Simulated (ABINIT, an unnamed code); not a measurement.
# Excitons of MgH2 (P4_2/mnm): kernels and approximations, part 2 of 3

How far does the k mesh set the exciton binding of MgH2 (P4_2/mnm)?

ABINIT 10.8.3 and the unnamed code; PBE and many-body steps on it, plane waves. Known limits of the many-body steps: not at the basis limit; coarse k mesh; bindings not settled in the k mesh.

So far. Step 4 (Self-energy, 4×4×4 mesh, 97 bands, screening to 119.7 …): The gap on the mesh goes from 3.90 eV to 5.87 eV, a correction of +1.97 eV. Step 5 (Excitons): The lowest state lies at 5.919 eV, 0.719 eV under the direct gap.

## Step 6: Triplet (no exchange term)

Level of this step: Bethe-Salpeter equation on PBE with a scissors shift, plane waves, norm-conserving pseudopotentials (ABINIT).

The input, run.abi:

```
acell 3*1.0 Angstrom
rprim 
  4.516800000000 0.000000000000 0.000000000000
  0.000000000000 4.516800000000 0.000000000000
  0.000000000000 0.000000000000 3.020500000000
ntypat 2
znucl 12 1
natom 6
typat 1 1 2 2 2 2
xred 
  0.000000000000 0.000000000000 0.000000000000
  0.500000000000 0.500000000000 0.500000000000
  0.306000000000 0.306000000000 0.000000000000
  0.194000000000 0.806000000000 0.500000000000
  0.694000000000 0.694000000000 0.000000000000
  0.806000000000 0.194000000000 0.500000000000
pp_dirpath "pseudos"
pseudos "Mg.upf, H.upf"
ecut 38
ngkpt 4 4 4
nshiftk 1
shiftk 0 0 0
kptopt 1
chksymbreak 0
istwfk *1
occopt 1
irdwfk 1
optdriver 99
bs_calctype 1
mbpt_sciss 1.973 eV
bs_loband 9
nband 16
bs_exchange_term 0
bs_coulomb_term 11
bs_coupling 0
bs_algorithm 1
bs_freq_mesh 0 11 0.1 eV
zcut 0.15 eV
ecuteps 4
ecutwfn 19
inclvkb 2
irdscr 1
indata_prefix "in"
outdata_prefix "out"
tmpdata_prefix "tmp"
```

Started as:

```
$ OMP_NUM_THREADS=1 mpirun -n 4 abinit run.abi > log
```

Numbers of over 12 decimals in the logs are rounded to 6 here.

The program printed:

```text
.Version 10.8.3 of ABINIT. v10.8.2 released Aug 2026.

 Symmetries : space group P4_2/m n m (#136); Bravais tP (primitive tetrag.)
[... echo of the input left out ...]
== DATASET  1 ==================================================================
-   mpi_nproc: 4, omp_nthreads: 1 (-1 if OMP is not activated)

--- !DatasetInfo
iteration_state: {dtset: 1, }
dimensions: {natom: 6, nkpt: 18, mband: 16, nsppol: 1, nspinor: 1, nspden: 1, mpw: 1663, }
cutoff_energies: {ecut:  19.0, pawecutdg:  -1.0, }
electrons: {nelect:   2.40000000E+01, charge:   0.00000000E+00, occopt:   1.00000000E+00, tsmear:   1.00000000E-02, }

 Exciton: Calculation of dielectric properties by solving the Bethe-Salpeter equation
 in frequency domain and reciprocal space on a transitions basis set.
 Based on a program developed by L. Reining, V. Olevano, F. Sottile,
 S. Albrecht, and G. Onida. Incorporated in ABINIT by M. Giantomassi.

.Using double precision arithmetic ; gwpc =  8

[... cell and pseudopotentials left out ...]
--------------------------------------------------------------------------------

 ==== K-mesh for the wavefunctions ====
 Number of points in the irreducible wedge :    18
[... list of points left out ...]
 Together with 16 symmetry operations and time-reversal symmetry
 yields    64 points in the full Brillouin Zone.

 ==== Q-mesh for the screening function ====
 Number of points in the irreducible wedge :    18
[... list of points left out ...]
 Together with 16 symmetry operations and time-reversal symmetry
 yields    64 points in the full Brillouin Zone.

 vcoul_init : cutoff-mode = AUXILIARY_FUNCTION
 q-points for optical limit:   1
     1)      0.000010    0.000020    0.000030
 setmesh: FFT mesh size selected  =    30x   30x   20
[...]
average of density, n =  0.057499
 r_s =    1.6072
 omega_plasma =   23.1306 [eV]

. Writing resonant excitonic Hamiltonian on file out_BSR; file size=   0.01 [Gb].
 Direct diagonalization of the resonant excitonic Hamiltonian, Matrix size= 1024
. Using LAPACK sequential version.
 Excitonic eigenvalues in eV up to n=   32
   5.83611   5.87563   5.94781   5.96757   5.97506   5.97906   5.98464   6.02744
   6.09116   6.09776   6.12580   6.12966   6.17453   6.18755   6.18969   6.19965
   6.31734   6.33643   6.35401   6.37280   6.50516   6.50925   6.51850   6.52448
   6.53502   6.53735   6.53837   6.54969   6.55168   6.55435   6.56389   6.56790

 First excitonic eigenvalue=    5.84 [eV]
 Last  excitonic eigenvalue=   17.46 [eV]

 GW  direct gap       6.64  0.00 [eV]
 EXC direct gap       5.84  0.00 [eV]
 EXC binding energy   0.80  0.00 [eV]

 Excitonic eigenvalues up to the GW energy gap [eV]
  1 (  5.84  0.00)
  2 (  5.88  0.00)
  3 (  5.95  0.00)
[...]
36 (  6.59  0.00)
 37 (  6.60  0.00)

 Macroscopic dielectric function:
 omega [eV] <KS_RPA_nlf>  <GW_RPA_nlf>  <BSE>
   0.0000   3.7423   0.0000   3.0964   0.0000   3.6206   0.0000
   0.1000   3.7430   0.0021   3.0967   0.0009   3.6212   0.0017
   0.2000   3.7451   0.0042   3.0976   0.0018   3.6229   0.0035
[...]
0.8000   3.7876   0.0173   3.1158   0.0074   3.6584   0.0144
   0.9000   3.7999   0.0197   3.1211   0.0083   3.6686   0.0163

 Writing KS-RPA macroscopic dielectric function without local fields to file: out_RPA_NLF_MDF
 Writing GW-RPA macroscopic dielectric function without local fields to file: out_GW_NLF_MDF
 Writing EXC Macroscopic dielectric function to file: out_EXC_MDF

== END DATASET(S) ==============================================================
================================================================================

 -outvars: echo values of variables after computation  --------
           etotal      0.0000000000E+00
            nband          16
             nkpt          18
          spgroup         136
 [... the other variables as echoed above ...]

 Calculation completed.
```

On 4 MPI ranks of Arm Neoverse N1, shared host.

The lowest triplet lies at 5.836 eV; without spin-orbit coupling triplets are dark, so no spectrum is read.

## Step 7: Beyond Tamm-Dancoff

Changes to run.abi since step 6:

```diff
@@ -32,5 +32,5 @@
 nband 16
-bs_exchange_term 0
+bs_exchange_term 1
 bs_coulomb_term 11
-bs_coupling 0
+bs_coupling 1
 bs_algorithm 1
```

The program printed:

```text
.Version 10.8.3 of ABINIT. v10.8.2 released Aug 2026.

 Symmetries : space group P4_2/m n m (#136); Bravais tP (primitive tetrag.)
[... echo of the input left out ...]
== DATASET  1 ==================================================================
-   mpi_nproc: 4, omp_nthreads: 1 (-1 if OMP is not activated)

--- !DatasetInfo
iteration_state: {dtset: 1, }
dimensions: {natom: 6, nkpt: 18, mband: 16, nsppol: 1, nspinor: 1, nspden: 1, mpw: 1663, }
cutoff_energies: {ecut:  19.0, pawecutdg:  -1.0, }
electrons: {nelect:   2.40000000E+01, charge:   0.00000000E+00, occopt:   1.00000000E+00, tsmear:   1.00000000E-02, }

 Exciton: Calculation of dielectric properties by solving the Bethe-Salpeter equation
 in frequency domain and reciprocal space on a transitions basis set.
 Based on a program developed by L. Reining, V. Olevano, F. Sottile,
 S. Albrecht, and G. Onida. Incorporated in ABINIT by M. Giantomassi.

.Using double precision arithmetic ; gwpc =  8

[... cell and pseudopotentials left out ...]
--------------------------------------------------------------------------------

 ==== K-mesh for the wavefunctions ====
 Number of points in the irreducible wedge :    18
[... list of points left out ...]
 Together with 16 symmetry operations and time-reversal symmetry
 yields    64 points in the full Brillouin Zone.

 ==== Q-mesh for the screening function ====
 Number of points in the irreducible wedge :    18
[... list of points left out ...]
 Together with 16 symmetry operations and time-reversal symmetry
 yields    64 points in the full Brillouin Zone.

 vcoul_init : cutoff-mode = AUXILIARY_FUNCTION
 q-points for optical limit:   1
     1)      0.000010    0.000020    0.000030
 setmesh: FFT mesh size selected  =    30x   30x   20
[...]
q = (  0.000000  0.000000  0.908443) [r.l.u.]
 q = (  1.358469  0.000000  0.000000) [r.l.u.]
 q = (  0.000000  1.358469  0.000000) [r.l.u.]
 q = (  0.000000  0.000000  0.908443) [r.l.u.]
 Number of electrons calculated from density =   23.9111; Expected =   24.0000
 average of density, n =  0.057499
 r_s =    1.6072
 omega_plasma =   23.1306 [eV]

. Writing resonant excitonic Hamiltonian on file out_BSR; file size=   0.01 [Gb].
. Writing coupling excitonic Hamiltonian on file out_BSC; file size=   0.01 [Gb].
. Direct diagonalization of the full excitonic Hamiltonian, Matrix size= 2048
. Using LAPACK sequential version to solve FHv = ev with H positive definite.
 First excitonic eigenvalue:    5.92 [eV].
 Last  excitonic eigenvalue:   17.46 [eV].

 GW  direct gap       6.64  0.00 [eV]
 EXC direct gap       5.92  0.00 [eV]
 EXC binding energy   0.72  0.00 [eV]

 Excitonic eigenvalues up to the GW energy gap [eV]
*** (  5.92  0.00)
*** (  5.95  0.00)
*** (  6.00  0.00)
[...]
*** (  6.60  0.00)
*** (  6.60  0.00)

 Macroscopic dielectric function:
 omega [eV] <KS_RPA_nlf>  <GW_RPA_nlf>  <BSE>
   0.0000   3.7423   0.0000   3.0964   0.0000   3.4387   0.0000
   0.1000   3.7430   0.0021   3.0967   0.0009   3.4391   0.0015
   0.2000   3.7451   0.0042   3.0976   0.0018   3.4406   0.0030
[...]
0.8000   3.7876   0.0173   3.1158   0.0074   3.4706   0.0122
   0.9000   3.7999   0.0197   3.1211   0.0083   3.4792   0.0138

 Writing KS-RPA macroscopic dielectric function without local fields to file: out_RPA_NLF_MDF
 Writing GW-RPA macroscopic dielectric function without local fields to file: out_GW_NLF_MDF
 Writing EXC Macroscopic dielectric function to file: out_EXC_MDF

== END DATASET(S) ==============================================================
================================================================================

 -outvars: echo values of variables after computation  --------
           etotal      0.0000000000E+00
            nband          16
             nkpt          18
          spgroup         136
 [... the other variables as echoed above ...]

 Calculation completed.
```

This step gave:

- direct gap of the transition levels: 6.638 eV
- transitions in the window: 1024
- lowest state: 5.92 eV
- binding of the lowest state below the direct gap: 0.7184 eV
- Coulomb term of one mesh cell: 0.7083 eV

The binding is 1.0 times the screened Coulomb term of one mesh cell (0.71 eV), so it is not shown settled.

The lowest state lies at 5.920 eV, 0.718 eV under the direct gap.

The ε₂ has structure finer than the step of the table below, so its rows give means over 0.5 eV, whole bins alone (the curve runs from 0 to 10.9 eV). Peaks (eV: height): BSE 6.90: 23.0; no electron-hole interaction 7.80: 13.9; Kohn-Sham, no shift 5.80: 13.4.

Mean over the three Cartesian directions of q; broadening 0.15 eV; transition window only. Limits: finite bands, cutoff and mesh; coarse k mesh; exciton not shown settled in the k mesh. Table of ε₂ by photon energy; means over each step:

```csv
photon energy (eV),BSE,no electron-hole interaction,"Kohn-Sham, no shift"
0.5,0.00751,0.00455,0.0106
1.0,0.0155,0.00935,0.0222
1.5,0.0246,0.0146,0.0359
2.0,0.0355,0.0206,0.0536
2.5,0.0496,0.0277,0.0783
3.0,0.0688,0.0367,0.117
3.5,0.0970,0.0484,0.188
4.0,0.142,0.0646,0.371
4.5,0.225,0.0885,1.63
5.0,0.415,0.127,2.97
5.5,1.26,0.200,5.54
6.0,5.46,0.397,12.2
6.5,9.31,1.76,10.3
7.0,15.2,2.99,5.03
7.5,6.69,6.00,4.89
8.0,4.58,12.2,3.64
8.5,2.61,10.1,2.84
9.0,2.59,4.86,1.57
9.5,1.77,4.88,1.30
10.0,1.18,3.59,0.851
10.5,0.765,2.77,0.490
```

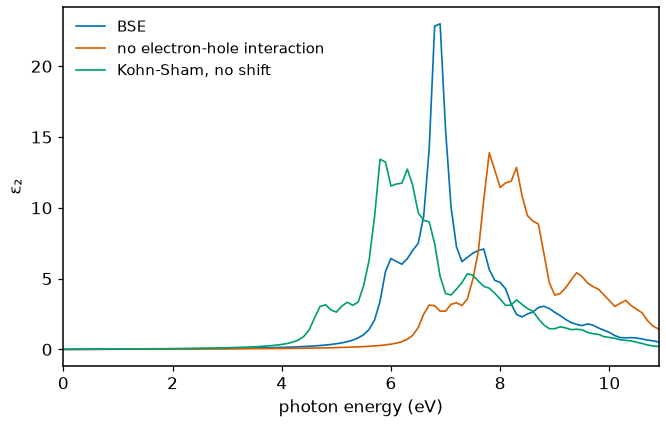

ε₂, plotted against photon energy.

## Step 8: Dielectric constant by perturbation theory

This step: unnamed code; DFT, PBE, linear response to an electric field, plane waves, PAW.

ε∞ sets how strongly the crystal screens. Perturbation theory gives it with local fields and without a sum over empty bands.

The input, input.yaml:

```yaml
crystal:
  lattice:
    - [4.5168, 0.0, 0.0]
    - [0.0, 4.5168, 0.0]
    - [0.0, 0.0, 3.0205]
  atoms:
    - { symbol: Mg, position: [0.0, 0.0, 0.0] }
    - { symbol: Mg, position: [0.5, 0.5, 0.5] }
    - { symbol: H, position: [0.306, 0.306, 0.0] }
    - { symbol: H, position: [0.194, 0.806, 0.5] }
    - { symbol: H, position: [0.694, 0.694, 0.0] }
    - { symbol: H, position: [0.806, 0.194, 0.5] }
kpoints:
  mp_grid: { grid: [6, 6, 8] }
hamiltonian:
  xc: pbe
scf:
  occupations: { method: fixed }
dielectric: {}
```

Started as:

```
$ dft run input.yaml --threads 4 --pin off --max-ram 14745MiB --backend cpu --events-out ev --progress --plain --runs-dir out
```

The program printed:

```text
Engine: dft, aarch64-unknown-linux-gnu
Pseudopotentials: kind: paw
Pseudopotential: Mg, paw, valence charge 10, recommended cutoff 420 eV (normal), Mg.paw
Pseudopotential: H, paw, valence charge 1, recommended cutoff 420 eV (normal), H.paw
Functional definition: PBE
  parameter kappa = 0.804
  parameter beta = 0.066725
  exchange = pbe_x(kappa = kappa, mu = beta*pi^2/3)
  correlation = pbe_c(beta = beta)
[...]
site 2:
[...]
site 3:
[...]
site 4:
[...]
0.00000    0.00000   -0.98548
    site 5:
        -0.93742    0.22564    0.00000
         0.22564   -0.93742    0.00000
         0.00000    0.00000   -0.98548
  Z* charge neutrality: 7.180e-4 e pre-enforcement
  solved inside a basis spanned on kpoints, on 6×6×8 k-points, its susceptibility summed on 8×8×12: ε∞ is read to err by 9.0e-3, Z* by 1.1e-2 e (field_mesh: kpoints solves on kpoints); Z* is corrected for what the basis lacks
[key lines of the parts left out:]
SCF converged after 6 iterations
Free energy (F): -3912.184559 eV
Fermi energy:    1.776463 eV
```

Elapsed: 23 s, on 4 threads; peak memory 0.63 GiB.

The field response gives a mean ε∞ of 3.97, which the model screening below takes as its input.

## Step 9: Model screening

This step: ABINIT 10.8.3; Bethe-Salpeter equation on PBE with a scissors shift, plane waves, norm-conserving pseudopotentials.

Changes to run.abi since step 7:

```diff
@@ -31,8 +31,8 @@
 bs_loband 9
-nband 16
+nband 18
 bs_exchange_term 1
-bs_coulomb_term 11
-bs_coupling 1
-bs_algorithm 1
-bs_freq_mesh 0 11 0.1 eV
+bs_coulomb_term 21
+bs_coupling 0
+bs_algorithm 2
+bs_freq_mesh 0 13 0.1 eV
 zcut 0.15 eV
@@ -41,3 +41,6 @@
 inclvkb 2
-irdscr 1
+mdf_epsinf 3.97
+irdden 1
+bs_haydock_niter 300
+bs_haydock_tol -0.02 0
 indata_prefix "in"
```

Started as:

```
$ OMP_NUM_THREADS=1 mpirun -n 4 abinit run.abi > log
```

The program printed:

```text
.Version 10.8.3 of ABINIT. v10.8.2 released Aug 2026.

 Symmetries : space group P4_2/m n m (#136); Bravais tP (primitive tetrag.)
[... echo of the input left out ...]
== DATASET  1 ==================================================================
-   mpi_nproc: 4, omp_nthreads: 1 (-1 if OMP is not activated)

--- !DatasetInfo
iteration_state: {dtset: 1, }
dimensions: {natom: 6, nkpt: 18, mband: 18, nsppol: 1, nspinor: 1, nspden: 1, mpw: 1663, }
cutoff_energies: {ecut:  19.0, pawecutdg:  -1.0, }
[...]
0.1000   3.9003   0.0021   3.2287   0.0009   3.5939   0.0015
   0.2000   3.9025   0.0043   3.2296   0.0019   3.5953   0.0029
[...]
0.8000   3.9459   0.0177   3.2484   0.0076   3.6250   0.0120
   0.9000   3.9585   0.0201   3.2538   0.0086   3.6335   0.0136

== END DATASET(S) ==============================================================
================================================================================

 -outvars: echo values of variables after computation  --------
           etotal      0.0000000000E+00
            nband          18
             nkpt          18
          spgroup         136
 [... the other variables as echoed above ...]

 Calculation completed.
```

Numbers from this step:

* direct gap of the transition levels: 6.638 eV
* transitions in the window: 1536
* Coulomb term of one mesh cell: 0.6526 eV

The ε₂ has structure finer than the step of the table below, so its rows give means over 0.5 eV, whole bins alone (the curve runs from 0 to 13 eV). Peaks (eV: height): BSE 7.00: 25.7; no electron-hole interaction 7.80: 13.9; Kohn-Sham, no shift 5.80: 13.4.

Mean over the three Cartesian directions of q; broadening 0.15 eV; transition window only. Limits: finite bands, cutoff and mesh; coarse k mesh; exciton not shown settled in the k mesh. ε₂ against photon energy; means over each step:

| photon energy (eV) | BSE | no electron-hole interaction | Kohn-Sham, no shift |
| --- | --- | --- | --- |
| 0.5 | 0.00742 | 0.00470 | 0.0109 |
| 1.0 | 0.0153 | 0.00962 | 0.0227 |
| 1.5 | 0.0242 | 0.0150 | 0.0366 |
| 2.0 | 0.0348 | 0.0211 | 0.0546 |
| 2.5 | 0.0482 | 0.0284 | 0.0796 |
| 3.0 | 0.0663 | 0.0376 | 0.119 |
| 3.5 | 0.0922 | 0.0495 | 0.190 |
| 4.0 | 0.133 | 0.0659 | 0.374 |
| 4.5 | 0.203 | 0.0901 | 1.63 |
| 5.0 | 0.355 | 0.129 | 2.98 |
| 5.5 | 0.897 | 0.202 | 5.55 |
| 6.0 | 4.31 | 0.399 | 12.2 |
| 6.5 | 6.64 | 1.77 | 10.3 |
| 7.0 | 17.5 | 2.99 | 5.05 |
| 7.5 | 8.11 | 6.01 | 4.91 |
| 8.0 | 5.69 | 12.2 | 3.68 |
| 8.5 | 3.08 | 10.1 | 3.00 |
| 9.0 | 3.21 | 4.87 | 2.26 |
| 9.5 | 2.20 | 4.90 | 2.06 |
| 10.0 | 1.79 | 3.63 | 1.60 |
| 10.5 | 1.47 | 2.94 | 1.24 |
| 11.0 | 1.17 | 2.24 | 0.612 |
| 11.5 | 0.908 | 2.06 | 0.784 |
| 12.0 | 0.528 | 1.58 | 0.541 |
| 12.5 | 0.444 | 1.19 | 0.335 |

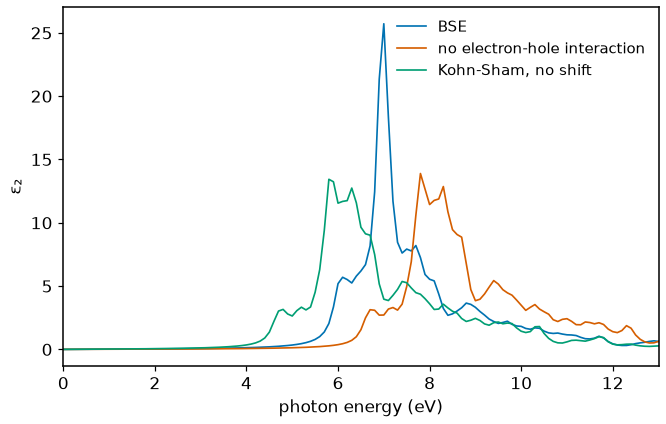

ε₂, plotted against photon energy.

## Step 10: Empty states on the mesh, 4×4×6 mesh, 30 bands

This step: DFT, PBE, plane waves, norm-conserving pseudopotentials.

Changes to run.abi since step 9:

```diff
@@ -19,28 +19,15 @@
 ecut 38
-ngkpt 4 4 4
+ngkpt 4 4 6
 nshiftk 1
-shiftk 0 0 0
-kptopt 1
+shiftk 0.11 0.21 0.31
+kptopt 3
 chksymbreak 0
+iscf -2
+irdden 1
 istwfk *1
-occopt 1
-irdwfk 1
-optdriver 99
-bs_calctype 1
-mbpt_sciss 1.973 eV
-bs_loband 9
-nband 18
-bs_exchange_term 1
-bs_coulomb_term 21
-bs_coupling 0
-bs_algorithm 2
-bs_freq_mesh 0 13 0.1 eV
-zcut 0.15 eV
-ecuteps 4
-ecutwfn 19
-inclvkb 2
-mdf_epsinf 3.97
-irdden 1
-bs_haydock_niter 300
-bs_haydock_tol -0.02 0
+nband 30
+nbdbuf 4
+tolwfr 1e-09
+nstep 60
+prtvol 0
 indata_prefix "in"
```

The program printed:

```text
.Version 10.8.3 of ABINIT. v10.8.2 released Aug 2026.

 Symmetries : space group P4_2/m n m (#136); Bravais tP (primitive tetrag.)
[... echo of the input left out ...]
== DATASET  1 ==================================================================
-   mpi_nproc: 4, omp_nthreads: 1 (-1 if OMP is not activated)

--- !DatasetInfo
iteration_state: {dtset: 1, }
dimensions: {natom: 6, nkpt: 96, mband: 30, nsppol: 1, nspinor: 1, nspden: 1, mpw: 4674, }
cutoff_energies: {ecut:  38.0, pawecutdg:  -1.0, }
[...]
-0.21691   -0.04018   -0.03540    0.00236    0.19544    0.20471    0.34393    0.35343
   0.39843    0.42851    0.50465    0.53441    0.53732    0.59676    0.64074    0.65388
   0.66103    0.72705    0.77028    0.80665    0.82022    0.83053
 prteigrs : prtvol=0 or 1, do not print more k-points.

== END DATASET(S) ==============================================================
================================================================================

 -outvars: echo values of variables after computation  --------
            nband          30
             nkpt          96
          spgroup         136
 [... the other variables as echoed above ...]

 Calculation completed.
```

Hardware: 4 MPI ranks.

This step gave:

```
gap                                                           : 3.948 eV
k of the valence top                                          : -0.2225, 0.0525, 0.0517
k of the conduction bottom                                    : -0.4725, -0.4475, -0.4483
least direct gap                                              : 4.726 eV
k points computed                                             : 96
lowest point of the top converged band, above the valence top : 16.36 eV
```

On this mesh the gap is 3.948 eV.

[end of part 2 of 3]

[Paths, hosts, dates, memory and timing lines, banners, echoed tables and standing remarks are left out of the program output.]

[Logs are printed without paths, hosts, clocks, repeated set-up lines and the standing remarks that a program may print on its own settings, such as how far it seeks lower states.]

[Runs of the session that timed out or met a known fault of the program may be left out.]

[Hosts, paths, dates, database ids (printed as entryN), source tags and the programs' standing remarks are cut or masked in the printed files.]

[G0W0 gaps are taken among the corrected bands and points alone; a level outside them can change the order at an edge.]

[Where the unnamed code stands beside ABINIT at settings called matched, ABINIT's density can come from a denser mesh and the files from another edition; pairs whose starting gaps differed by over 0.03 eV were left out, so agreement reads better than it is.]
